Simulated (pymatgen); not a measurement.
# K₂ZnS₂: X-ray and neutron lines compared

K₂ZnS₂, orthorhombic, space group Ibam (No. 72), with a = 6.718 Å, b = 12.635 Å and c = 6.169 Å (computed by DFT). The two patterns below are simulations from the same structure, for Co Kα radiation (1.7903 Å) and neutrons of 1.909 Å (without magnetic scattering). The axis d doesn’t depend on the wavelength, so lines of the same planes stand at the same place.

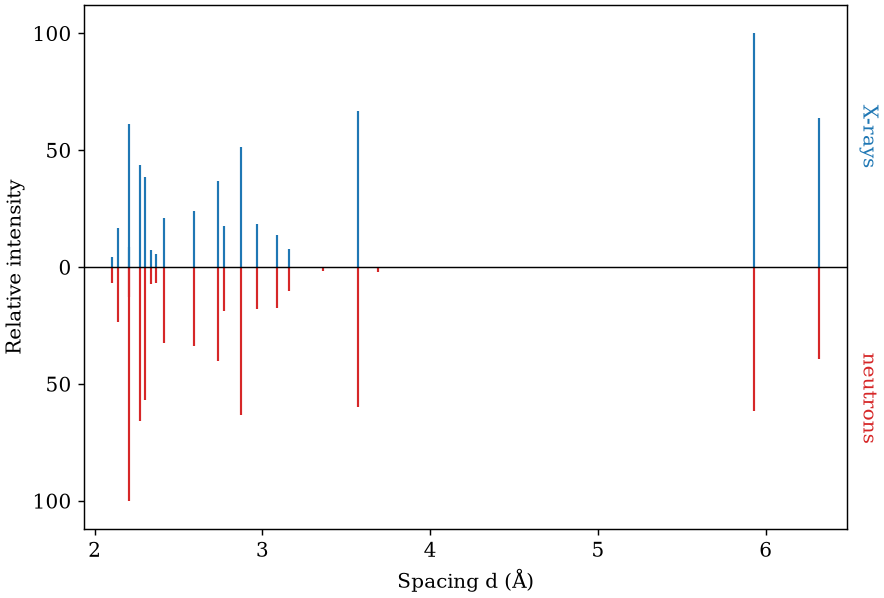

In the range that both cover, (110) (d = 5.931 Å) is the strongest line with X-rays and (042) (d = 2.207 Å) with neutrons. (042) goes from 61 % with X-rays to 100 % with neutrons. (110) goes from 100 % with X-rays to 61 % with neutrons. X-rays scatter from electrons, so Zn with 30 of them outweighs S with 16, and the atoms' scattering falls off towards small d. Neutrons scatter from nuclei, without such a fall-off, and with scattering lengths that have nothing to do with the number of electrons: 5.7 fm for Zn, 3.7 fm for K and 2.8 fm for S. The X-ray pattern was computed with B factors of 0.3 to 0.6 Å², the neutron pattern with the atoms at rest. Both patterns are scaled to their strongest line in the range shown; lines under about 1 % are missing. The run says nothing on whether this crystal structure is the stable one.

What the underlying runs cost (pymatgen, K2ZnS2), all on 1 thread of Arm Neoverse V1, shared host:

| run | wall time |
| --- | --- |
| X-ray powder pattern | 1.7 s |
| neutron powder pattern | 1.5 s |
